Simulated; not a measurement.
**Al₂P (sextet): correlated methods under varied settings**

What do other methods and options give for Al₂P (sextet) at this geometry, and how long do they take?

Method: the settings change from run to run; program: unnamed code, Gaussian basis.

38 further runs of the same task are left out: 14 for a known fault of the program, 11 that didn't finish, 13 set aside as unsound or not needed.

## 1. The geometry

The geometry is a PBE0/def2-TZVP stationary point (not a proven minimum) of the parent state, kept for this charge and spin.

3 atoms, charge 0, spin multiplicity 6.

Atoms are counted from 1 here; the program's logs count them from 0.

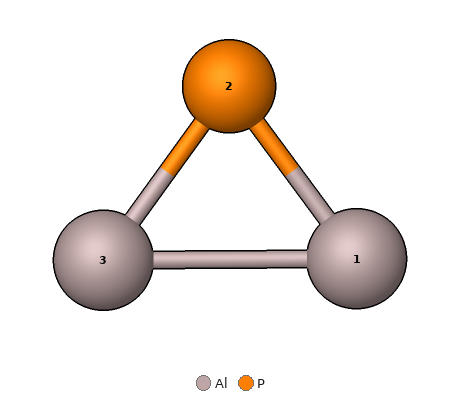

The structure; aluminium light grey, phosphorus orange; atoms are numbered from 1 in the order of the file.

## 2. NEVPT2(7,7)/6-31G

Input file in.yaml:

```yaml
crystal:
  periodic: [false, false, false]
  atoms:
    - {symbol: Al, position_ang: [0.000000, -0.665301, -1.332700]}
    - {symbol: P, position_ang: [0.000000, 1.159099, 0.000000]}
    - {symbol: Al, position_ang: [0.000000, -0.665301, 1.332700]}
basis:
  gaussian: {orbitals: 6-31G, fitting: {mean_field: def2-universal-jkfit}}
magnetization: {spin_polarized: false, initial_magnetization: 5}
correlation: {method: sc_nevpt2, electrons: outside_noble_gas, active_space: {window: {electrons: 7, orbitals: 7}}}
scf: {lower_state_search: full}
output: {forces: true}
```

Started as:

```sh
dft run in.yaml --threads 1 --pin off --events-out ev --progress --plain --max-ram 2393MiB
```

Output:

```text
Functional definition: HF
  name "HF"
  cite "Fock, Z. Phys. 61, 126 (1930) doi:10.1007/BF01340294"
  parent pbe
  exchange = exact_x
  correlation = 0
384 factors; integrals over basis functions are off by at most 3.3e-4 eV
mean field evaluation 1: about -22430.8039 eV, gradient 7.1e0 eV
mean field evaluation 2: about -22431.5323 eV, gradient 3.9e0 eV
mean field evaluation 4: about -22431.7693 eV, gradient 1.1e0 eV
mean field evaluation 8: about -22431.8093 eV, gradient 9.2e-2 eV
mean field evaluation 16: about -22431.8395 eV, gradient 2.8e-1 eV
mean field evaluation 32: about -22431.0865 eV, gradient 1.0e0 eV
mean field evaluation 64: about -22431.3075 eV, gradient 1.5e0 eV
mean field evaluation 96: about -22371.8551 eV, gradient 1.5e2 eV
mean field evaluation 128: about -22342.6772 eV, gradient 2.5e2 eV
mean field evaluation 160: about -22425.0680 eV, gradient 2.0e1 eV
mean field evaluation 192: about -22431.8540 eV, gradient 1.1e-3 eV
mean field evaluation 224: about -22431.8103 eV, gradient 5.7e-2 eV
mean field -22431.85398391 eV, -824.3554290520 hartree, gradient 2.5e-6 eV, S^2 8.750000; 16 other end points of the search recorded, 0 dependent functions left out
reference -22431.80993695 eV, -824.3538103560 hartree; 23, 18 occupied and 16, 21 virtual orbitals, 384 factors
state -22432.20967770 eV, -824.3685005577 hartree
state -22432.20967770 eV, -824.3685005577 hartree; corrected -22433.97702461 eV, -824.4334493585 hartree
the calculation of the forces begins
WARN: the results are in doubt because the forces break the atoms' symmetry
Total energy: -22433.97702461 eV, -824.4334493585 hartree
Atom 0 at     0.000000    -0.665301    -1.332700 Å, force    -0.000000    -2.399517    -1.442155 eV/Å
Atom 1 at     0.000000     1.159099     0.000000 Å, force     0.000000     5.251459    -0.330491 eV/Å
Atom 2 at     0.000000    -0.665301     1.332700 Å, force     0.000000    -2.851942     1.772646 eV/Å
Dipole moment:    -0.000000    -0.062504    -0.326974 e Å
In doubt: the forces break the atoms' symmetry
```

It took 19 s on 1 thread of AMD EPYC, shared host.

From the report: 29 determinants; active occupations 1.97, 1.00, 1.00, 1.00, 1.00, 1.00, 0.03. Mind the lines of doubt at the end of the log.

## 3. CCSD/cc-pVDZ

Input file in.yaml:

```yaml
crystal:
  periodic: [false, false, false]
  atoms:
    - {symbol: Al, position_ang: [0.000000, -0.665301, -1.332700]}
    - {symbol: P, position_ang: [0.000000, 1.159099, 0.000000]}
    - {symbol: Al, position_ang: [0.000000, -0.665301, 1.332700]}
basis:
  gaussian: {orbitals: cc-pVDZ}
magnetization: {spin_polarized: true, initial_magnetization: 5}
hamiltonian: {xc: {name: PBE0}}
correlation: {method: ccsd, electrons: outside_noble_gas}
```

The command is unchanged.

Output:

```text
Functional definition: PBE0
  name "PBE0"
  cite "Adamo & Barone, J. Chem. Phys. 110, 6158 (1999) doi:10.1063/1.478522"
  cite "Perdew, Burke & Ernzerhof, Phys. Rev. Lett. 77, 3865 (1996) doi:10.1103/PhysRevLett.77.3865"
  parent pbe
  parameter a = 0.25
  parameter kappa = 0.804
  parameter beta = 0.06672455060314922
  exchange = (1 - a)*pbe_x(kappa = kappa, mu = beta*pi^2/3) + a*exact_x
  correlation = pbe_c(beta = beta)
556 factors; integrals over basis functions are off by at most 7.3e-4 eV
mean field evaluation 1: about -22467.6887 eV, gradient 7.5e0 eV
mean field evaluation 2: about -22467.8042 eV, gradient 7.3e0 eV
mean field evaluation 4: about -22468.3749 eV, gradient 1.7e0 eV
mean field evaluation 8: about -22468.4135 eV, gradient 4.2e-2 eV
mean field evaluation 16: about -22468.4136 eV, gradient 1.1e-5 eV
mean field evaluation 32: about -22468.4136 eV, gradient 2.0e-6 eV
mean field -22468.41359359 eV, -825.6989699266 hartree, gradient 2.0e-6 eV, S^2 8.755960; 4 other end points of the search recorded, 0 dependent functions left out
15 core orbitals not correlated: weight in the atoms' cores, before any rotation towards them, 1.000 or more for the frozen orbitals, at most 0.000 for the correlated occupied ones
reference -22434.30528647 eV, -824.4455127597 hartree; 8, 3 occupied and 31, 36 virtual orbitals, 556 factors
second order -4.84440646 eV of doubles, -0.14889798 eV of singles
cycle   1  -5.33283370 eV  change   -3.4e-1 eV  update   7.6e-2
cycle   2  -5.50554190 eV  change   -1.7e-1 eV  update   2.6e-2
cycle   3  -5.54494479 eV  change   -3.9e-2 eV  update   1.4e-2
cycle   4  -5.54547880 eV  change   -5.3e-4 eV  update   5.6e-3
cycle   5  -5.54634677 eV  change   -8.7e-4 eV  update   2.6e-3
cycle   6  -5.54619570 eV  change    1.5e-4 eV  update   9.2e-4
cycle   7  -5.54640476 eV  change   -2.1e-4 eV  update   3.0e-4
cycle   8  -5.54644084 eV  change   -3.6e-5 eV  update   1.0e-4
cycle   9  -5.54642313 eV  change    1.8e-5 eV  update   4.2e-5
cycle  10  -5.54643071 eV  change   -7.6e-6 eV  update   1.7e-5
cycle  11  -5.54643116 eV  change   -4.4e-7 eV  update   6.2e-6
Total energy: -22439.85171763 eV, -824.6493403452 hartree
```

Run time: 10 s. Hardware: 1 thread of AMD EPYC, shared host.

From the report: ⟨S²⟩ of the determinant 8.756 (pure sextet: 8.75); correlation -5.5464 eV; T1 0.012; largest double amplitude 0.08. The orbitals are Kohn-Sham ones, so correlation energy and T1 don't compare with those on Hartree-Fock orbitals.

## 4. CCSDT on UHF/cc-pVDZ

in.yaml: that of step 3 with these lines changed.

```diff
@@ -9,3 +9,3 @@
 magnetization: {spin_polarized: true, initial_magnetization: 5}
-hamiltonian: {xc: {name: PBE0}}
-correlation: {method: ccsd, electrons: outside_noble_gas}
+hamiltonian: {pseudopotentials: {relativity: scalar}}
+correlation: {method: ccsdt, electrons: outside_noble_gas, diis_vectors: 2}
```

Launched as before.

Output:

```text
Functional definition: HF
  name "HF"
  cite "Fock, Z. Phys. 61, 126 (1930) doi:10.1007/BF01340294"
  parent pbe
  exchange = exact_x
  correlation = 0
1045 factors; integrals over basis functions are off by at most 1.4e-7 eV
mean field evaluation 1: about -22474.5218 eV, gradient 5.9e0 eV
mean field evaluation 2: about -22474.8329 eV, gradient 6.0e0 eV
mean field evaluation 4: about -22475.7795 eV, gradient 1.7e0 eV
mean field evaluation 8: about -22475.9934 eV, gradient 2.4e-1 eV
mean field evaluation 16: about -22475.9973 eV, gradient 9.6e-3 eV
mean field evaluation 32: about -22476.0174 eV, gradient 3.1e-1 eV
mean field evaluation 64: about -22475.9973 eV, gradient 1.0e-4 eV
mean field evaluation 96: about -22475.2979 eV, gradient 9.5e-1 eV
mean field evaluation 128: about -22475.9819 eV, gradient 5.1e-1 eV
mean field evaluation 160: about -22472.6754 eV, gradient 6.2e0 eV
mean field evaluation 192: about -22474.8437 eV, gradient 9.9e-1 eV
mean field evaluation 224: about -22473.6996 eV, gradient 1.1e0 eV
mean field evaluation 256: about -22474.1245 eV, gradient 2.0e-2 eV
mean field evaluation 288: about -22474.1005 eV, gradient 6.1e-4 eV
mean field evaluation 320: about -22474.0748 eV, gradient 3.2e-1 eV
mean field evaluation 352: about -22473.5473 eV, gradient 4.1e-1 eV
mean field evaluation 384: about -22473.6561 eV, gradient 1.9e-1 eV
mean field evaluation 416: about -22473.1206 eV, gradient 7.3e-2 eV
mean field evaluation 448: about -22472.6706 eV, gradient 9.0e-2 eV
mean field evaluation 480: about -22475.1496 eV, gradient 1.5e-1 eV
mean field evaluation 512: about -22471.0405 eV, gradient 8.5e0 eV
mean field evaluation 544: about -22473.2235 eV, gradient 1.0e-4 eV
mean field -22476.02771703 eV, -825.9787838021 hartree, gradient 2.5e-6 eV, S^2 8.772124; 21 other end points of the search recorded, 0 dependent functions left out
determinant -22476.02771703 eV, -825.9787838021 hartree, with singles and doubles -22481.27325828 eV, -826.1715538875 hartree
determinant -22475.99726261 eV, -825.9776646227 hartree, with singles and doubles -22481.30015673 eV, -826.1725423874 hartree
determinant -22475.15195466 eV, -825.9466001287 hartree, with singles and doubles -22480.54754090 eV, -826.1448842658 hartree
determinant -22474.91346553 eV, -825.9378358148 hartree, with singles and doubles -22479.85053894 eV, -826.1192699159 hartree
determinant -22474.12455772 eV, -825.9088439873 hartree, with singles and doubles -22479.11381805 eV, -826.0921959227 hartree
determinant -22474.10054797 eV, -825.9079616456 hartree, with singles and doubles -22479.18248887 eV, -826.0947195290 hartree
determinant -22473.73519339 eV, -825.8945351122 hartree, with singles and doubles -22478.87770086 eV, -826.0835187759 hartree
determinant -22473.67901897 eV, -825.8924707405 hartree, with singles and doubles -22478.52120730 eV, -826.0704178795 hartree
determinant -22473.65698760 eV, -825.8916611026 hartree, with singles and doubles -22478.78945842 eV, -826.0802759262 hartree
determinant -22473.22347417 eV, -825.8757297778 hartree, with singles and doubles -22478.62293063 eV, -826.0741561427 hartree
determinant -22473.12290848 eV, -825.8720340569 hartree, with singles and doubles -22478.01897043 eV, -826.0519610148 hartree
determinant -22472.67207065 eV, -825.8554660720 hartree, with singles and doubles -22477.57741147 eV, -826.0357340224 hartree
determinant -22476.02771703 eV, -825.9787838021 hartree, with singles and doubles -22481.29355308 eV, -826.1722997076 hartree
determinant -22475.99726261 eV, -825.9776646227 hartree, with singles and doubles -22481.30123040 eV, -826.1725818441 hartree
15 core orbitals not correlated: weight in the atoms' cores, before any rotation towards them, 1.000 or more for the frozen orbitals, at most 0.000 for the correlated occupied ones
reference -22475.99726261 eV, -825.9776646227 hartree; 8, 3 occupied and 31, 36 virtual orbitals, 1045 factors
second order -4.46533972 eV of doubles, -0.00000000 eV of singles
cycle   1  -4.97983499 eV  change   -5.1e-1 eV  update   1.1e-1
cycle   2  -5.39751916 eV  change   -4.2e-1 eV  update   5.8e-2
cycle   3  -5.66095812 eV  change   -2.6e-1 eV  update   3.9e-2
cycle   4  -5.65486436 eV  change    6.1e-3 eV  update   1.7e-2
cycle   5  -5.67030913 eV  change   -1.5e-2 eV  update   1.1e-2
cycle   6  -5.66289660 eV  change    7.4e-3 eV  update   4.8e-3
cycle   7  -5.65854370 eV  change    4.4e-3 eV  update   2.8e-3
cycle   8  -5.65688232 eV  change    1.7e-3 eV  update   1.6e-3
cycle   9  -5.65561074 eV  change    1.3e-3 eV  update   9.3e-4
cycle  10  -5.65517337 eV  change    4.4e-4 eV  update   6.5e-4
cycle  11  -5.65458701 eV  change    5.9e-4 eV  update   3.9e-4
cycle  12  -5.65438215 eV  change    2.0e-4 eV  update   2.8e-4
cycle  13  -5.65415557 eV  change    2.3e-4 eV  update   1.8e-4
cycle  14  -5.65410193 eV  change    5.4e-5 eV  update   1.2e-4
cycle  15  -5.65405026 eV  change    5.2e-5 eV  update   7.8e-5
cycle  16  -5.65404623 eV  change    4.0e-6 eV  update   5.6e-5
cycle  17  -5.65403435 eV  change    1.2e-5 eV  update   3.8e-5
cycle  18  -5.65404423 eV  change   -9.9e-6 eV  update   2.7e-5
cycle  19  -5.65403921 eV  change    5.0e-6 eV  update   1.9e-5
cycle  20  -5.65404785 eV  change   -8.6e-6 eV  update   1.1e-5
cycle  21  -5.65404906 eV  change   -1.2e-6 eV  update   8.2e-6
cycle  22  -5.65405267 eV  change   -3.6e-6 eV  update   5.5e-6
cycle  23  -5.65405303 eV  change   -3.6e-7 eV  update   3.8e-6
cycle  24  -5.65405512 eV  change   -2.1e-6 eV  update   2.6e-6
cycle  25  -5.65405518 eV  change   -5.4e-8 eV  update   1.9e-6
cycle  26  -5.65405571 eV  change   -5.3e-7 eV  update   1.3e-6
Total energy: -22481.65131831 eV, -826.1854473375 hartree
Relativity: scalar
```

Run time: 1.7 min. Hardware: 1 thread of AMD EPYC, shared host.

From the report: ⟨S²⟩ of the determinant 8.770 (pure sextet: 8.75); correlation -5.6541 eV; T1 0.040; largest double amplitude 0.10.

## 5. CCSDT on UHF/cc-pVDZ

in.yaml: that of step 4 with these lines changed.

```diff
@@ -10,2 +10,3 @@
 hamiltonian: {pseudopotentials: {relativity: scalar}}
-correlation: {method: ccsdt, electrons: outside_noble_gas, diis_vectors: 2}
+correlation: {method: ccsdt, electrons: outside_noble_gas}
+scf: {lower_state_search: full}
```

Launched as before.

Output:

```text
Functional definition: HF
  name "HF"
  cite "Fock, Z. Phys. 61, 126 (1930) doi:10.1007/BF01340294"
  parent pbe
  exchange = exact_x
  correlation = 0
1045 factors; integrals over basis functions are off by at most 1.4e-7 eV
mean field evaluation 1: about -22474.5218 eV, gradient 5.9e0 eV
mean field evaluation 2: about -22474.8329 eV, gradient 6.0e0 eV
mean field evaluation 4: about -22475.7795 eV, gradient 1.7e0 eV
mean field evaluation 8: about -22475.9934 eV, gradient 2.4e-1 eV
mean field evaluation 16: about -22475.9973 eV, gradient 9.6e-3 eV
mean field evaluation 32: about -22476.0174 eV, gradient 3.1e-1 eV
mean field evaluation 64: about -22475.9973 eV, gradient 1.0e-4 eV
mean field evaluation 96: about -22475.2979 eV, gradient 9.5e-1 eV
mean field evaluation 128: about -22475.9819 eV, gradient 5.1e-1 eV
mean field evaluation 160: about -22428.7056 eV, gradient 1.4e2 eV
mean field evaluation 192: about -22473.1228 eV, gradient 1.2e0 eV
mean field evaluation 224: about -22475.9947 eV, gradient 2.3e-1 eV
mean field evaluation 256: about -22475.9972 eV, gradient 6.5e-3 eV
mean field evaluation 288: about -22475.2541 eV, gradient 3.0e0 eV
mean field evaluation 320: about -22474.9106 eV, gradient 1.7e-1 eV
mean field evaluation 352: about -22473.7198 eV, gradient 6.8e-1 eV
mean field evaluation 384: about -22474.1246 eV, gradient 4.4e-3 eV
mean field evaluation 416: about -22473.6812 eV, gradient 6.7e-1 eV
mean field evaluation 448: about -22474.0934 eV, gradient 1.3e-1 eV
mean field evaluation 480: about -22473.4796 eV, gradient 7.4e-1 eV
mean field evaluation 512: about -22473.6570 eV, gradient 1.2e-4 eV
mean field evaluation 544: about -22473.1223 eV, gradient 5.2e-2 eV
mean field evaluation 576: about -22472.6720 eV, gradient 1.6e-2 eV
mean field evaluation 608: about -22475.1519 eV, gradient 2.8e-2 eV
mean field evaluation 640: about -22471.2839 eV, gradient 8.5e0 eV
mean field evaluation 672: about -22473.6570 eV, gradient 1.2e-4 eV
mean field -22476.02771703 eV, -825.9787838021 hartree, gradient 2.5e-6 eV, S^2 8.772124; 25 other end points of the search recorded, 0 dependent functions left out
determinant -22476.02771703 eV, -825.9787838021 hartree, with singles and doubles -22481.27325828 eV, -826.1715538875 hartree
determinant -22475.99726261 eV, -825.9776646227 hartree, with singles and doubles -22481.30015673 eV, -826.1725423874 hartree
determinant -22475.15195466 eV, -825.9466001287 hartree, with singles and doubles -22480.54754090 eV, -826.1448842658 hartree
determinant -22474.91346553 eV, -825.9378358148 hartree, with singles and doubles -22479.85053894 eV, -826.1192699159 hartree
determinant -22474.12455772 eV, -825.9088439873 hartree, with singles and doubles -22479.11381805 eV, -826.0921959227 hartree
determinant -22474.10054797 eV, -825.9079616456 hartree, with singles and doubles -22479.18248887 eV, -826.0947195290 hartree
determinant -22473.73519339 eV, -825.8945351122 hartree, with singles and doubles -22478.87770086 eV, -826.0835187759 hartree
determinant -22473.67901897 eV, -825.8924707405 hartree, with singles and doubles -22478.52120730 eV, -826.0704178795 hartree
determinant -22473.65698760 eV, -825.8916611026 hartree, with singles and doubles -22478.78945842 eV, -826.0802759262 hartree
determinant -22473.22347417 eV, -825.8757297778 hartree, with singles and doubles -22478.62293063 eV, -826.0741561427 hartree
determinant -22473.12290848 eV, -825.8720340569 hartree, with singles and doubles -22478.01897043 eV, -826.0519610148 hartree
determinant -22472.67207065 eV, -825.8554660720 hartree, with singles and doubles -22477.57741147 eV, -826.0357340224 hartree
determinant -22476.02771703 eV, -825.9787838021 hartree, with singles and doubles -22481.29355308 eV, -826.1722997076 hartree
determinant -22475.99726261 eV, -825.9776646227 hartree, with singles and doubles -22481.30123040 eV, -826.1725818441 hartree
15 core orbitals not correlated: weight in the atoms' cores, before any rotation towards them, 1.000 or more for the frozen orbitals, at most 0.000 for the correlated occupied ones
reference -22475.99726261 eV, -825.9776646227 hartree; 8, 3 occupied and 31, 36 virtual orbitals, 1045 factors
second order -4.46533972 eV of doubles, -0.00000000 eV of singles
cycle   1  -4.97983499 eV  change   -5.1e-1 eV  update   1.1e-1
cycle   2  -5.39751916 eV  change   -4.2e-1 eV  update   5.8e-2
cycle   3  -5.66095812 eV  change   -2.6e-1 eV  update   3.9e-2
cycle   4  -5.62214709 eV  change    3.9e-2 eV  update   1.7e-2
cycle   5  -5.64288350 eV  change   -2.1e-2 eV  update   9.8e-3
cycle   6  -5.65477966 eV  change   -1.2e-2 eV  update   3.9e-3
cycle   7  -5.65322379 eV  change    1.6e-3 eV  update   1.7e-3
cycle   8  -5.65361497 eV  change   -3.9e-4 eV  update   8.6e-4
cycle   9  -5.65429438 eV  change   -6.8e-4 eV  update   4.1e-4
cycle  10  -5.65372121 eV  change    5.7e-4 eV  update   2.3e-4
cycle  11  -5.65401603 eV  change   -2.9e-4 eV  update   1.3e-4
cycle  12  -5.65398978 eV  change    2.6e-5 eV  update   6.5e-5
cycle  13  -5.65404728 eV  change   -5.7e-5 eV  update   3.2e-5
cycle  14  -5.65406294 eV  change   -1.6e-5 eV  update   1.5e-5
cycle  15  -5.65406031 eV  change    2.6e-6 eV  update   7.7e-6
cycle  16  -5.65405679 eV  change    3.5e-6 eV  update   4.3e-6
cycle  17  -5.65405630 eV  change    4.9e-7 eV  update   2.4e-6
cycle  18  -5.65405509 eV  change    1.2e-6 eV  update   1.2e-6
Total energy: -22481.65131769 eV, -826.1854473147 hartree
Relativity: scalar
```

Run time: 1.7 min. Hardware: 1 thread of AMD EPYC, shared host.

From the report: ⟨S²⟩ of the determinant 8.770 (pure sextet: 8.75); correlation -5.6541 eV; T1 0.040; largest double amplitude 0.10.

## 6. The runs in one table

Where basis and cores are those of an earlier UCCSDT(Q)/cc-pVDZ run (-22440.3444 eV), and the state is the same kind, the miss against it is given. † marks a result that the program doubts.

| level | correlated | functions | energy (eV) | from UCCSDT(Q) (meV) | time |
| --- | --- | --- | --- | --- | --- |
| NEVPT2(7,7)/6-31G † | outside noble gas | 39 | -22433.9770 |  | 19 s |
| CCSD/cc-pVDZ (on PBE0 orbitals) | outside noble gas | 54 | -22439.8517 | 492.7 | 10 s |
| CCSDT on UHF/cc-pVDZ (relativity set) | outside noble gas | 54 | -22481.6513 |  | 1.7 min |
| CCSDT on UHF/cc-pVDZ (relativity set) | outside noble gas | 54 | -22481.6513 |  | 1.7 min |

## 7. What came out

```
quantity                                           value
    runs                                               4
quickest           CCSD/cc-pVDZ (on PBE0 orbitals), 10 s
 slowest  CCSDT on UHF/cc-pVDZ (relativity set), 1.7 min
```

Total energies in different bases, with other cores or another treatment of relativity can't be set against each other. CCSDT on UHF/cc-pVDZ (relativity set) took 10 times as long as CCSD/cc-pVDZ (on PBE0 orbitals); the jobs differ in more than the method. Cores frozen from Kohn-Sham orbitals shift the total energy.
